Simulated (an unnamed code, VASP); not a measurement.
# Cross-check of BP between VASP and the unnamed code

One calculation is typed for both programs; each brings its own data sets and cutoff. How far apart do they land? The cell is a member of a volume series, scaled by 0.985 from a relaxed one, so a pressure remains.

Method: plane waves, with VASP 6.6.1 beside it; single point at LDA, single point at PBEsol with D3(BJ) and single point at r2SCAN, in the unnamed code.

**1. The structure**

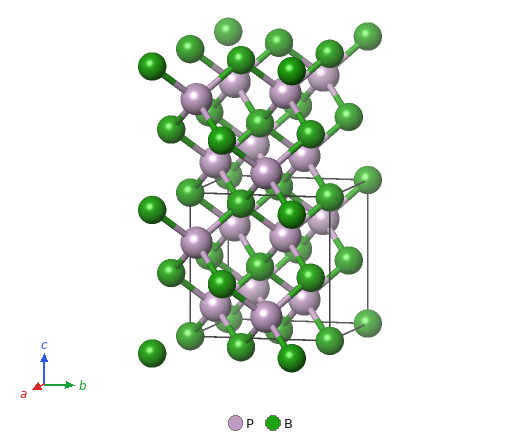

Start, viewed slightly off an axis; phosphorus pink, boron green. 2×1×2 cells are drawn. This picture shows the conventional cell, with its axes. Bonds to atoms that aren't drawn are left out. Some periodic images of atoms are drawn too.

**2. The unnamed code: single point, LDA**

The unnamed code runs on its default PAW (the set named soft_2) files.

With cell and atoms fixed, the geometry can't cause a difference; cores, projectors, grids and the points listed under the comparison can.

The input, input.yaml:

```yaml
crystal:
  lattice:
    - [0.0, 2.23373687, 2.23373687]
    - [2.23373687, 0.0, 2.23373687]
    - [2.23373687, 2.23373687, 0.0]
  atoms:
    - { symbol: P, position: [0.75, 0.75, 0.75] }
    - { symbol: B, position: [0.0, 0.0, 0.0] }
hamiltonian:
  xc: lda
  pseudopotentials: { kind: paw }
kpoints:
  mp_grid: { grid: [8, 8, 8] }
scf:
  occupations: { method: gaussian, width: 0.03 }
  n_extra_bands: 4
output:
  forces: true
  stress: true
  eigenvalues: true
```

Run with:

```sh
> dft run input.yaml --threads 2 --pin off --max-ram 4608MiB --backend cpu --events-out ev --progress --plain --runs-dir out
```

Numbers of over 12 decimals in the logs are rounded to 6 here.

Output:

```text
scf.n_extra_bands = 4 over 4 filled bands (N_el = 8.0): the run solves 8 bands
Engine: dft, aarch64-unknown-linux-gnu
Pseudopotentials: kind: paw
Pseudopotential: P, paw, valence charge 5, recommended cutoff 420 eV (normal), P.paw
Pseudopotential: B, paw, valence charge 3, recommended cutoff 420 eV (normal), B.paw
Functional definition: SPW92
  exchange = slater_x
  correlation = pw_c
Crystal: 2 atoms, lattice volume = 22.291 Å³
Basis set: ecut = 420 eV, 411 PW (Γ)
Bands: 8, of which v1, the nominal top of the filled ones, is band 4 counted from 1 (3 counted from 0)
Symmetry: 24 space group operations
Space group: F-43m (ITA 216), of the structure as read, at distance tolerance 2.8e-5 Å
k-points: 29 of 512 (time reversal used)
Non-local potential: P, projectors of the file, l = 0: 2, l = 1: 2, l = 2: 2
Non-local potential: B, projectors of the file, l = 0: 2, l = 1: 2, l = 2: 1
PAW form: soft (Blöchl's): semilocal exchange-correlation on the pseudo side does not see the compensation charge
PAW frozen core: P, regenerated for the run's functional, and the local potential with it (the file was generated under x = pbe(κ = 0.804, μ = 0.219515), c = pbe(β = 0.066725))
PAW frozen core: B, regenerated for the run's functional, and the local potential with it (the file was generated under x = pbe(κ = 0.804, μ = 0.219515), c = pbe(β = 0.066725))
PAW one-centre angular grid: P, 110 points (default); XC on 64 Gauss nodes
PAW one-centre angular grid: B, 110 points (default); XC on 64 Gauss nodes
Initial density: superposition of atomic densities (neutral atoms: chi_scale 0, normalization atom), corrected by the library's trained network
Initial wavefunctions: pseudopotential atomic-orbital guess
Functional: x = slater, c = lda
SCF iter   1: F=—  HF=-876.633727 eV  |F-HF|=—  |Δ(HF+E_count)|=         —  Δρ=5.37e-3  dr2=4.80e-3  ethr=1.77e-3  ⟨swp⟩=6.3  Hψ=2156  notcnv=0
preconditioner: auto → none  [insulator: Δε(μ)=1.157 eV  Ē_g=13.060 eV  σ=0.030 eV  W_gap=1.00  n_scr=0 (ndim 8)  ℏωp=22.2 eV  f_vac=0.000  D(μ)=0.00/eV (n_scr^D=0)  ε∞_Penn≈3.9]
SCF iter   2: F=—  HF=-876.632878 eV  |F-HF|=—  |Δ(HF+E_count)|=   8.50e-4  Δρ=2.40e-3  dr2=7.59e-4  ethr=6.01e-5  ⟨swp⟩=2.4  Hψ=624  notcnv=0
SCF iter   3: F=—  HF=-876.632711 eV  |F-HF|=—  |Δ(HF+E_count)|=   1.67e-4  Δρ=1.06e-3  dr2=1.16e-4  ethr=9.49e-6  ⟨swp⟩=2.1  Hψ=326  notcnv=0
SCF iter   4: F=—  HF=-876.632696 eV  |F-HF|=—  |Δ(HF+E_count)|=   1.49e-5  Δρ=3.77e-4  dr2=1.66e-5  ethr=1.44e-6  ⟨swp⟩=1.0  Hψ=232  notcnv=0
SCF iter   5: F=—  HF=-876.632693 eV  |F-HF|=—  |Δ(HF+E_count)|=   2.81e-6  Δρ=6.97e-5  dr2=7.56e-7  ethr=2.08e-7  ⟨swp⟩=1.1  Hψ=238  notcnv=0
SCF iter   6: F=-876.632693 eV  HF=-876.632693 eV  |F-HF|=1.10e-8  |Δ(HF+E_count)|=   1.03e-7  Δρ=8.03e-6  dr2=1.60e-8  ethr=1.25e-9  ⟨swp⟩=6.8  Hψ=1310  notcnv=0
SCF 1 converged in 6 iterations: F = -876.632693 eV  dr2 = 1.60e-8
  greatest PAW one-centre occupation: 0.772 electrons in one spin orbital (limit 2), on the P atom at site 0 (counted from 0), in its partial waves of l = 0
SCF converged after 6 iterations
Free energy (F): -876.632693 eV
Harris-Foulkes:  -876.632693 eV  (|F-HF|=1.10e-8)
Internal energy: -876.632693 eV  (E = F + TS)
E sigma→0 (E₀):  -876.632693 eV
Fermi energy:    10.288740 eV
--- Per-component energies (eV) ---
  E_band       = 24.483604
  E_kinetic    = 124.453589
  E_local      = -66.838205  (includes V_loc(G=0)·N_el)
  E_nonlocal   = 47.233220
  E_hartree    = 16.404502
  E_xc         = -95.229770
  E_vxc        = -101.603972  (∫ρ·V_xc dr)
  E_paw        = -612.820754  (= ΣΔE_a)
  E_vpaw       = -11.570197  (= ΣTr[D̂ρ^β])
  E_aug_tail   = -0.000000  (compensation charges beyond the density's cutoff)
  E_ewald      = -289.998461
  E_core_change = 0.163186  (= ΣΔE_core)
  E_smearing   = -0.000000  (= −TS)
  E_closure    = -0.000000  (closes the sum)
  Σ components = -876.632693   (vs F -876.632693, Δ=0.00e0)
--- Forces (eV/Å), atoms counted from 1 ---
  atom   1  P      0.00000000    -0.00000000    -0.00000000
  atom   2  B     -0.00000000     0.00000000     0.00000000
  max |Σ_I F_I| component: 3.89e-16 eV/Å
--- Stress (GPa, compression-positive) ---
        2.802276      -0.000000      -0.000000
        0.000000       2.802276       0.000000
       -0.000000       0.000000       2.802276
  P = ⅓ Tr σ = 2.8023 GPa (28.023 kbar)
--- Band table (eV; the first three rows and the last of 29) ---
  k-point 0: bands = ["-6.1110", "9.7054", "9.7054", "9.7054", "13.1574", "13.1574", "13.1574", "17.7812"]
  k-point 1: bands = ["-5.8195", "7.8157", "9.2626", "9.2626", "13.7413", "13.7669", "13.7669", "18.4676"]
  k-point 2: bands = ["-4.9624", "4.7412", "8.5552", "8.5552", "13.9039", "14.5313", "14.5313", "19.6109"]
  k-point 28: bands = ["-0.7166", "1.5774", "3.7460", "3.9428", "14.9308", "16.4684", "17.1477", "17.4187"]
```

Elapsed: 0.98 s, on 2 threads of Arm Neoverse N1, shared host; peak memory 0.25 GiB; 1.5 s of CPU time.

The run ends at a pressure of 2.80 GPa.

**3. VASP: single point, LDA**

The same cell, functional (in two slightly different forms), mesh and smearing now go to VASP, with its own data sets and cutoff.

Lines of VASP's logs that name or quote its potential files are left out.

The input asks for a relaxation, which ended at its first step since no free force or stress exceeded the threshold; so it serves as a single point.

The input, INCAR:

```
SYSTEM = BP
PREC = Accurate
ENCUT = 450
EDIFF = 1E-06
NELM = 100
ISMEAR = 0
SIGMA = 0.03
LREAL = .FALSE.
ALGO = Normal
GGA = CA
NBANDS = 10
LORBIT = 11
LWAVE = .FALSE.
LCHARG = .FALSE.
KPAR = 2
IBRION = 2
NSW = 30
ISIF = 4
EDIFFG = -0.01
```

The input, POSCAR:

```
BP
1.0
    0.0000000000      2.2337368727      2.2337368727
    2.2337368727      0.0000000000      2.2337368727
    2.2337368727      2.2337368727      0.0000000000
P B
1 1
Direct
    0.7500000000      0.7500000000      0.7500000000
    0.0000000000      0.0000000000      0.0000000000
```

The input, KPOINTS:

```
Automatic mesh
0
Gamma
8 8 8
0 0 0
```

The projector-augmented-wave data sets are P and B (LDA family, release 64).

Run with:

```sh
> mpirun -np 2 vasp_std
```

Output:

```text
[banner, memory and clock lines left out]
running    2 mpi-ranks, on    1 nodes
 distrk:  each k-point on    1 cores,    2 groups
 distr:  one band on    1 cores,    1 groups

 POSCAR found type information on POSCAR P B
 POSCAR found :  2 types and       2 ions
 LDA part: xc-table for (Slater(with rela. corr.)+CA(PZ))
 , standard interpolation
 POSCAR, INCAR and KPOINTS ok, starting setup
 FFT: planning ... GRIDC
 FFT: planning ... GRID_SOFT
 FFT: planning ... GRID
 WAVECAR not read
 entering main loop
       N       E                     dE             d eps       ncg     rms          rms(c)
DAV:   1     0.600602481065E+01    0.60060E+01   -0.38266E+03   580   0.653E+02
DAV:   2    -0.148692546343E+02   -0.20875E+02   -0.19722E+02   810   0.107E+02
DAV:   3    -0.153313667968E+02   -0.46211E+00   -0.46136E+00   744   0.147E+01
DAV:   4    -0.153331522253E+02   -0.17854E-02   -0.17852E-02   684   0.106E+00
DAV:   5    -0.153331621009E+02   -0.98756E-05   -0.98753E-05   684   0.754E-02    0.786E+00
DAV:   6    -0.145356996983E+02    0.79746E+00   -0.18288E+00   642   0.639E+00    0.416E+00
DAV:   7    -0.144071500976E+02    0.12855E+00   -0.31211E-01   734   0.299E+00    0.132E+00
DAV:   8    -0.143939370414E+02    0.13213E-01   -0.36021E-02   686   0.106E+00    0.251E-01
DAV:   9    -0.143939683532E+02   -0.31312E-04   -0.74320E-04   658   0.207E-01    0.167E-01
DAV:  10    -0.143939645474E+02    0.38057E-05   -0.13735E-04   652   0.705E-02    0.343E-02
DAV:  11    -0.143939664671E+02   -0.19197E-05   -0.69408E-06   706   0.141E-02    0.389E-02
DAV:  12    -0.143939661383E+02    0.32878E-06   -0.18374E-06   358   0.635E-03
   1 F= -.14393966E+02 E0= -.14393966E+02  d E =-.143940E+02
 curvature:   0.00 expect dE= 0.000E+00 dE for cont linesearch  0.000E+00
 trial: gam= 0.00000 g(F)=  0.282E-48 g(S)=  0.287E-33 ort = 0.000E+00 (trialstep = 0.100E+01)
 search vector abs. value=  0.100E-09
 reached required accuracy - stopping structural energy minimisation
```

Parts of OUTCAR (step 3):

```text
ion  position               nearest neighbor table
   1  0.750  0.750  0.750-   2 1.93   2 1.93   2 1.93   2 1.93
   2  0.000  0.000  0.000-   1 1.93   1 1.93   1 1.93   1 1.93

  LATTYP: Found a face centered cubic cell.
 ALAT       =     4.4674737454

 Subroutine GETGRP returns: Found 24 space group operations
 (whereof 24 operations were pure point group operations)

The static configuration has the point symmetry T_d .

 Found     29 irreducible k-points:

   k-points           NKPTS =     29   k-points in BZ     NKDIM =     29   number of bands    NBANDS=     10

   dimension x,y,z NGX =    24 NGY =   24 NGZ =   24
   dimension x,y,z NGXF=    48 NGYF=   48 NGZF=   48

   ENCUT  =  450.0 eV  33.07 Ry    5.75 a.u.   5.46  5.46  5.46*2*pi/ulx,y,z

   NELECT =       8.0000    total number of electrons

 k-points in reciprocal lattice and weights: Automatic mesh
   0.00000000  0.00000000  0.00000000       0.002
   0.12500000  0.00000000  0.00000000       0.016
   0.25000000  0.00000000  0.00000000       0.016
   0.37500000  0.00000000  0.00000000       0.016
   0.50000000  0.00000000  0.00000000       0.008
   0.12500000  0.12500000  0.00000000       0.012
   0.25000000  0.12500000  0.00000000       0.047
   0.37500000  0.12500000  0.00000000       0.047
   0.50000000  0.12500000  0.00000000       0.047
[...]
-0.37500000  0.50000000  0.12500000       0.023
  -0.25000000  0.50000000  0.25000000       0.012

 average (electrostatic) potential at core
       1 -81.7166       2 -29.3235

 E-fermi :   8.1489

 k-point     1 :       0.0000    0.0000    0.0000
  band No.  band energies     occupation
      1      -7.8340      2.00000
      2       7.9766      2.00000
      3       7.9766      2.00000
      4       7.9766      2.00000
      5      11.4314      0.00000
      6      11.4314      0.00000
      7      11.4314      0.00000
      8      16.0720      0.00000
      9      19.5708      0.00000
    ...

 k-point     2 :       0.1250    0.0000    0.0000
  band No.  band energies     occupation
      1      -7.5422      2.00000
      2       6.0864      2.00000
      3       7.5336      2.00000
      4       7.5336      2.00000
      5      12.0223      0.00000
      6      12.0436      0.00000
      7      12.0436      0.00000
      8      16.7527      0.00000
      9      19.3095      0.00000
    ...

 k-point     3 :       0.2500    0.0000    0.0000
  band No.  band energies     occupation
      1      -6.6844      2.00000
      2       3.0127      2.00000
      3       6.8258      2.00000
      4       6.8258      2.00000
      5      12.1916      0.00000
      6      12.8121      0.00000
      7      12.8121      0.00000
      8      17.8893      0.00000
      9      19.0377      0.00000
    ...

  Total        0.3777872      0.3777872      0.3777872      0.0000000     -0.0000000      0.0000000
  in kB       27.1538708     27.1538708     27.1538708      0.0000000     -0.0000000      0.0000000
  external PRESSURE =      27.1538708 kB  Pullay stress =       0.0000000 kB

  energy-cutoff  :      450.00
  volume of cell :       22.29
      direct lattice vectors                 reciprocal lattice vectors
     0.000000000  2.233736873  2.233736873    -0.223840152  0.223840152  0.223840152
     2.233736873  0.000000000  2.233736873     0.223840152 -0.223840152  0.223840152
     2.233736873  2.233736873  0.000000000     0.223840152  0.223840152 -0.223840152

 POSITION                                       TOTAL-FORCE (eV/Angst)
 -----------------------------------------------------------------------------------
      3.35061      3.35061      3.35061        -0.000000     -0.000000     -0.000000
      0.00000      0.00000      0.00000         0.000000      0.000000      0.000000
 -----------------------------------------------------------------------------------
    total drift:                                0.000000      0.000000     -0.000000

  FREE ENERGIE OF THE ION-ELECTRON SYSTEM (eV)
  ---------------------------------------------------
  free  energy   TOTEN  =       -14.3939661383 eV

  energy  without entropy=      -14.3939661383  energy(sigma->0) =      -14.39396614

 reached required accuracy - stopping structural energy minimisation

 total charge
# of ion       s       p       d       tot
------------------------------------------
    1        0.995   1.612   0.000   2.607
    2        0.671   1.340   0.000   2.011
--------------------------------------------------
tot          1.666   2.952   0.000   4.618

[... 3 further parts left out ...]
```

CONTCAR:

```
BP
   1.00000000000000
     0.0000000000000000    2.2337368727000002    2.2337368727000002
     2.2337368727000002    0.0000000000000000    2.2337368727000002
     2.2337368727000002    2.2337368727000002    0.0000000000000000
  P               B
     1     1
Direct
     0.7500000000000000    0.7500000000000000    0.7500000000000000
     0.0000000000000000    0.0000000000000000    0.0000000000000000
```

**4. Differences**

Known differences besides the PAW data sets themselves: the two LDA forms differ slightly; the cutoff is 420 eV in the unnamed code and 450 eV in VASP; the unnamed code makes its cores anew for this functional, VASP keeps those of its LDA data sets. Total energies have different zeros and are not compared.

Both answers:

```csv
quantity,unnamed code,VASP,difference
pressure (GPa),2.80,2.72,+0.09
gap on the k mesh (eV),1.167,1.168,-0.001
```

The unnamed code's pressure holds a Pulay correction of 0.18 GPa; VASP's holds none.

**5. VASP: single point, PBEsol with D3(BJ)**

A single point gives forces, pressure and levels at one fixed geometry, so differences don't come from the geometry; what else differs is listed under the comparison.

The input asks for a relaxation, which ended at its first step since no free force or stress exceeded the threshold; so it serves as a single point.

Edit INCAR of step 3 so:

```diff
@@ -9,3 +9,4 @@
 ALGO = Normal
-GGA = CA
+GGA = PS
+IVDW = 12
 NBANDS = 10
```

The input, POSCAR:

```
BP
1.0
    0.0000000000      2.2336672015      2.2336672015
    2.2336672015      0.0000000000      2.2336672015
    2.2336672015      2.2336672015      0.0000000000
P B
1 1
Direct
    0.7500000000      0.7500000000      0.7500000000
    0.0000000000      0.0000000000      0.0000000000
```

KPOINTS is that of step 3.

PAW data sets: P and B (PBE family, release 64).

Run with:

```sh
> mpirun -np 2 vasp_std
```

Output:

```text
[banner, memory and clock lines left out]
running    2 mpi-ranks, on    1 nodes
[...]
|                                                                             |
|               ----> ADVICE to this user running VASP <----                  |
|                                                                             |
|     You enforced a specific xc type in the INCAR file but a different       |
|     [... a line on the potential file left out ...]
|     I HOPE YOU KNOW WHAT YOU ARE DOING!                                     |
|                                                                             |

 LDA part: xc-table for (Slater+PW92), standard interpolation
 POSCAR, INCAR and KPOINTS ok, starting setup
[...]
entering main loop
       N       E                     dE             d eps       ncg     rms          rms(c)
DAV:   1     0.673959277019E+01    0.67396E+01   -0.38487E+03   580   0.658E+02
DAV:   2    -0.140125488616E+02   -0.20752E+02   -0.19562E+02   826   0.106E+02
DAV:   3    -0.144653233310E+02   -0.45277E+00   -0.45207E+00   742   0.144E+01
DAV:   4    -0.144668993746E+02   -0.15760E-02   -0.15758E-02   688   0.995E-01
[...]
DAV:  10    -0.136545369828E+02   -0.58348E-04   -0.12107E-04   690   0.696E-02    0.233E-02
DAV:  11    -0.136545403811E+02   -0.33983E-05   -0.47113E-06   734   0.141E-02    0.263E-02
DAV:  12    -0.136545407170E+02   -0.33582E-06   -0.16906E-06   412   0.656E-03
   1 F= -.14180276E+02 E0= -.14180276E+02  d E =-.141803E+02
[...]
reached required accuracy - stopping structural energy minimisation
```

Hardware: 2 MPI ranks of Intel Xeon 6975P-C (Granite Rapids), shared host.

OUTCAR, selected parts (step 5):

```text
 Edisp (eV)   -0.52574

  Total       0.37796     0.37796     0.37796     0.00000     0.00000     0.00000
  in kB      27.16879    27.16879    27.16879     0.00000     0.00000     0.00000
  external pressure =       27.17 kB  Pullay stress =        0.00 kB

 POSITION                                       TOTAL-FORCE (eV/Angst)
 -----------------------------------------------------------------------------------
      3.35050      3.35050      3.35050        -0.000000     -0.000000      0.000000
      0.00000      0.00000      0.00000         0.000000      0.000000     -0.000000
 -----------------------------------------------------------------------------------
    total drift:                               -0.000000     -0.000000     -0.000000

  FREE ENERGIE OF THE ION-ELECTRON SYSTEM (eV)
  ---------------------------------------------------
  free  energy   TOTEN  =       -14.1802760510 eV

  energy  without entropy=      -14.1802760510  energy(sigma->0) =      -14.18027605

[... 2 parts as in an earlier step ...]

[... 2 further parts left out ...]
[key lines of the parts left out:]
E-fermi :   8.0992
```

**6. The unnamed code: single point, PBEsol with D3(BJ)**

The same cell, functional, mesh and smearing now go to the unnamed code, which takes its cutoff from its data sets.

The cell is a member of a volume series, scaled by 0.985 from a relaxed one, so a pressure remains.

input.yaml, the sections that differ from step 2:

```yaml
crystal:
  lattice:
    - [0.0, 2.2336672, 2.2336672]
    - [2.2336672, 0.0, 2.2336672]
    - [2.2336672, 2.2336672, 0.0]
  atoms:
    - { symbol: P, position: [0.75, 0.75, 0.75] }
    - { symbol: B, position: [0.0, 0.0, 0.0] }
hamiltonian:
  xc: pbesol
  pseudopotentials: { kind: paw }
  dispersion: d3bj
# kpoints, scf, output: as in step 2
```

Run with:

```sh
> dft run input.yaml --threads 2 --pin off --max-ram 4608MiB --backend cpu --events-out ev --progress --plain --runs-dir out
```

Output:

```text
[...]
Crystal: 2 atoms, lattice volume = 22.289 Å³
Basis set: ecut = 420 eV, 411 PW (Γ), exchange–correlation on 48×48×48 points (8 copies of the dense FFT grid, shifted against one another)
Bands: 8, of which v1, the nominal top of the filled ones, is band 4 counted from 1 (3 counted from 0)
Symmetry: 24 space group operations
[...]
k-points: 29 of 512 (time reversal used)
[...]
Free energy (F): -894.097324 eV
[...]
Internal energy: -894.097324 eV  (E = F + TS)
E sigma→0 (E₀):  -894.097324 eV
Fermi energy:    10.433467 eV
[...]
--- Stress (GPa, compression-positive) ---
        2.574547      -0.000000      -0.000000
        0.000000       2.574547       0.000000
       -0.000000       0.000000       2.574547
  P = ⅓ Tr σ = 2.5745 GPa (25.745 kbar)
--- Band table (eV; the first three rows and the last of 29) ---
[...]
[key lines of the parts left out:]
SCF converged after 6 iterations
```

The job ended after 1.1 s (2 threads; peak memory 0.25 GiB).

The run ends at a pressure of 2.57 GPa.

(Continued in part 2 of 2.)

[Lines on the potential files, build, host, timing and source positions are cut from VASP's logs without a mark.]

[Logs are printed without paths, hosts, clocks, repeated set-up lines and the standing remarks that a program may print on its own settings, such as how far it seeks lower states.]

[Hosts, paths, dates, database ids (printed as entryN), source tags and the programs' standing remarks are cut or masked in the printed files.]
